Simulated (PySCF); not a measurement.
**wB97M-V/cc-pVDZ run of C5H8 (spiropentane)**

Aim: the energy change on altering one bond length of C5H8 (spiropentane) at wB97M-V/cc-pVDZ, from 2 runs. The job is set up through a Python script.

The results are computed with PySCF 2.14.0.

2 further runs of the same task are left out: 2 set aside as unsound or not needed.

### Step 1. The structure to begin with

C5H8 has 13 atoms, charge 0, and is taken as a singlet. As SMILES, `C1CC12CC2`. Geometry: relaxed at GFN2-xTB.

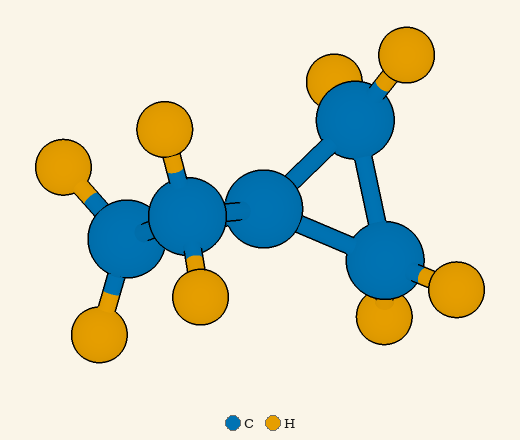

The structure, seen from a chosen angle (carbon blue, hydrogen amber).

### Step 2. A single-point energy at wB97M-V/cc-pVDZ

job.py reads:

```python
from pyscf import gto, dft

mol = gto.M(
    atom=[
    ('C', (-0.633700, 0.282750, 1.305530)),
    ('C', (-1.021880, -0.941280, 0.503550)),
    ('C', (0.000380, 0.000530, 0.000490)),
    ('C', (1.368010, -0.070480, -0.555690)),
    ('C', (0.288030, 0.729290, -1.252960)),
    ('H', (-0.053790, 0.139370, 2.206240)),
    ('H', (-1.344250, 1.094330, 1.371890)),
    ('H', (-1.993700, -0.953040, 0.030880)),
    ('H', (-0.703750, -1.909020, 0.863870)),
    ('H', (1.693820, -0.993430, -1.013800)),
    ('H', (2.160250, 0.469120, -0.056700)),
    ('H', (-0.112210, 0.344250, -2.180120)),
    ('H', (0.352800, 1.807610, -1.223180)),
],
    basis='cc-pvdz',
    verbose=4,
    charge=0,
    max_memory=1860,
)

mf = dft.RKS(mol)
mf.xc = 'wb97m-v'
mf.nlcgrids.level = 1
mf.grids.level = 5
mf.conv_tol = 1e-10
mf.kernel()
if not mf.converged:
    mf = mf.newton().run(mf.mo_coeff, mf.mo_occ)

etot = mf.e_tot
print(f'total energy: {etot:.8f} hartree')
```

On the command line:

```
$ OMP_NUM_THREADS=1 python job.py
```

The log of the run:

```text
PySCF version 2.14.0

[INPUT] num. atoms = 13
[INPUT] num. electrons = 38
[INPUT] charge = 0
[INPUT] spin (= nelec alpha-beta = 2S) = 0
[INPUT] symmetry False subgroup None
[INPUT] Mole.unit = angstrom
[INPUT] Symbol           X                Y                Z      unit          X                Y                Z       unit  Magmom
[INPUT]  1 C     -0.633700000000   0.282750000000   1.305530000000 AA   -1.197519445137   0.534320061721   2.467094147403 Bohr   0.0
[INPUT]  2 C     -1.021880000000  -0.941280000000   0.503550000000 AA   -1.931073332171  -1.778761406531   0.951571590025 Bohr   0.0
[INPUT]  3 C      0.000380000000   0.000530000000   0.000490000000 AA    0.000718095927   0.001001554846   0.000925965801 Bohr   0.0
[INPUT]  4 C      1.368010000000  -0.070480000000  -0.555690000000 AA    2.585164235666  -0.133187897259  -1.050101910160 Bohr   0.0
[INPUT]  5 C      0.288030000000   0.729290000000  -1.252960000000 AA    0.544297815658   1.378158365384  -2.367751245035 Bohr   0.0
[INPUT]  6 H     -0.053790000000   0.139370000000   2.206240000000 AA   -0.101648368240   0.263371129981   4.169189365060 Bohr   0.0
[INPUT]  7 H     -1.344250000000   1.094330000000   1.371890000000 AA   -2.540264342947   2.067983989895   2.592496373030 Bohr   0.0
[INPUT]  8 H     -1.993700000000  -0.953040000000   0.030880000000 AA   -3.767546974545  -1.800984585755   0.058354742727 Bohr   0.0
[INPUT]  9 H     -0.703750000000  -1.909020000000   0.863870000000 AA   -1.329894760163  -3.607524966317   1.632477707228 Bohr   0.0
[INPUT] 10 H      1.693820000000  -0.993430000000  -1.013800000000 AA    3.200855904311  -1.877310623927  -1.915804345084 Bohr   0.0
[INPUT] 11 H      2.160250000000   0.469120000000  -0.056700000000 AA    4.082280860592   0.886508319556  -0.107147471263 Bohr   0.0
[INPUT] 12 H     -0.112210000000   0.344250000000  -2.180120000000 AA   -0.212046168437   0.650538218382  -4.119829718687 Bohr   0.0
[INPUT] 13 H      0.352800000000   1.807610000000  -1.223180000000 AA    0.666695376747   3.415887840025  -2.311475201045 Bohr   0.0

nuclear repulsion = 171.024877018238
number of shells = 49
number of NR pGTOs = 186
number of NR cGTOs = 110
basis = cc-pvdz
ecp = {}

******** <class 'pyscf.dft.rks.RKS'> ********
method = RKS
initial guess = minao
damping factor = 0
level_shift factor = 0
DIIS = <class 'pyscf.scf.diis.CDIIS'>
diis_start_cycle = 1
diis_space = 8
diis_damp = 0
SCF conv_tol = 1e-10
SCF conv_tol_grad = None
SCF max_cycles = 50
direct_scf = True
direct_scf_tol = 1e-13
XC library pyscf.dft.libxc version 7.0.0
    S. Lehtola, C. Steigemann, M. J.T. Oliveira, and M. A.L. Marques.,  SoftwareX 7, 1–5 (2018)
XC functionals = wb97m-v
radial grids:
    Treutler-Ahlrichs [JCP 102, 346 (1995); DOI:10.1063/1.469408] (M4) radial grids

becke partition: Becke, JCP 88, 2547 (1988); DOI:10.1063/1.454033
pruning grids: <function nwchem_prune>
grids dens level: 5
symmetrized grids: False
atomic radii adjust function: <function treutler_atomic_radii_adjust>
** Following is NLC and NLC Grids **
NLC functional = wb97m-v
radial grids:
    Treutler-Ahlrichs [JCP 102, 346 (1995); DOI:10.1063/1.469408] (M4) radial grids

becke partition: Becke, JCP 88, 2547 (1988); DOI:10.1063/1.454033
pruning grids: <function nwchem_prune>
grids dens level: 1
symmetrized grids: False
atomic radii adjust function: <function treutler_atomic_radii_adjust>
small_rho_cutoff = 0
Set gradient conv threshold to 1e-05
Initial guess from minao.
tot grids = 403216
tot grids = 45680
init E= -196.390862171194
  HOMO = -0.30313646511633  LUMO = 0.0871976693057573  gap/eV = 10.62153
cycle= 1 E= -195.156534590571  delta_E= 1.23  |g|= 0.189  |ddm|= 3.33
  HOMO = -0.350757442197166  LUMO = 0.153148738526706  gap/eV = 13.71199
cycle= 2 E= -195.168669620616  delta_E= -0.0121  |g|= 0.0715  |ddm|= 0.224
  HOMO = -0.37519616753445  LUMO = 0.147972154977117  gap/eV = 14.23614
cycle= 3 E= -195.169896484298  delta_E= -0.00123  |g|= 0.0322  |ddm|= 0.0873
  HOMO = -0.367646624765507  LUMO = 0.149898080118337  gap/eV = 14.08311
cycle= 4 E= -195.170181956291  delta_E= -0.000285  |g|= 0.00552  |ddm|= 0.0307
  HOMO = -0.367742258997984  LUMO = 0.149946624957455  gap/eV = 14.08703
cycle= 5 E= -195.170189310069  delta_E= -7.35e-06  |g|= 0.00179  |ddm|= 0.00612
  HOMO = -0.367755393641827  LUMO = 0.149952633153357  gap/eV = 14.08755
cycle= 6 E= -195.170190150914  delta_E= -8.41e-07  |g|= 0.000163  |ddm|= 0.00242
  HOMO = -0.367752139438608  LUMO = 0.149949767636492  gap/eV = 14.08739
cycle= 7 E= -195.170190169745  delta_E= -1.88e-08  |g|= 4.23e-05  |ddm|= 0.000636
  HOMO = -0.367751775195511  LUMO = 0.149951306462018  gap/eV = 14.08742
cycle= 8 E= -195.170190170741  delta_E= -9.96e-10  |g|= 7.65e-06  |ddm|= 0.000136
  HOMO = -0.367751332907588  LUMO = 0.149951328525224  gap/eV = 14.08741
cycle= 9 E= -195.170190170782  delta_E= -4.08e-11  |g|= 1.31e-06  |ddm|= 2.32e-05
  HOMO = -0.367751456548612  LUMO = 0.149951284040546  gap/eV = 14.08741
Extra cycle  E= -195.170190170782  delta_E= 6.25e-13  |g|= 7.7e-07  |ddm|= 2.85e-06
converged SCF energy = -195.170190170782
total energy: -195.17019017 hartree
```

It took 3.9 min on 1 thread of Intel Xeon at 2.70GHz, shared host; peak memory 0.64 GiB.

### Step 3. The distorted shape

geometry.xyz reads:

```xyz
13
C5H8
C     -0.147793     0.288630     1.541864
C     -0.535973    -0.935400     0.739884
C      0.486287     0.006410     0.236824
C      1.853917    -0.064600    -0.319356
C      0.773937     0.735170    -1.016626
H      0.432117     0.145250     2.442574
H     -0.858343     1.100210     1.608224
H     -1.993700    -0.953040     0.030880
H     -0.217843    -1.903140     1.100204
H      2.179727    -0.987550    -0.777466
H      2.646157     0.475000     0.179634
H      0.373697     0.350130    -1.943786
H      0.838707     1.813490    -0.986846
```

calc.py reads:

```python
from pyscf import gto, dft

molecule = gto.Mole()
molecule.atom = 'geometry.xyz'
molecule.max_memory = 1860
molecule.basis = 'cc-pvdz'
molecule.verbose = 3
molecule.build()

mf = dft.RKS(molecule, xc='wb97m-v')
mf.nlcgrids.level = 1
mf.grids.level = 5
mf.conv_tol = 1e-10
mf.kernel()
if not mf.converged:
    mf = mf.newton().run(mf.mo_coeff, mf.mo_occ)

etot = mf.e_tot
print('E(%s) = %.9f' % ('WB97M-V', etot))
```

On the command line:

```
$ OMP_NUM_THREADS=1 python calc.py
```

The log of the run:

```text
converged SCF energy = -195.095871047654
E(WB97M-V) = -195.095871048
```

It took 4.2 min on 1 thread of Intel Xeon at 2.70GHz, shared host; peak memory 0.65 GiB.

### Step 4. Outcome

At wB97M-V/cc-pVDZ:

| quantity | value |
| --- | --- |
| first shape: total energy | -195.17019 Eh |
| first shape: dipole moment | 0.00 D |
| first shape: HOMO energy | -10.01 eV |
| first shape: LUMO energy | 4.08 eV |
| first shape: HOMO–LUMO gap | 14.09 eV |
| distorted shape: total energy | -195.09587 Eh |
| distorted shape: dipole moment | 0.66 D |
| distorted shape: HOMO energy | -9.90 eV |
| distorted shape: LUMO energy | 2.07 eV |
| distorted shape: HOMO–LUMO gap | 11.97 eV |
| energy change with the C2–H8 bond stretched from 1.081 to 1.621 Å | 2.022 eV |

**Reading.** With the C2–H8 bond stretched from 1.081 to 1.621 Å the energy rises by 2.02 eV (195 kJ/mol). The first shape isn't relaxed at this level, so the change isn't measured from a minimum. Mulliken charges (first shape) run from -0.20 on C3 to +0.03 on C4. Mulliken charges (distorted shape) run from -0.15 on C3 to +0.06 on C1; they depend strongly on the basis.
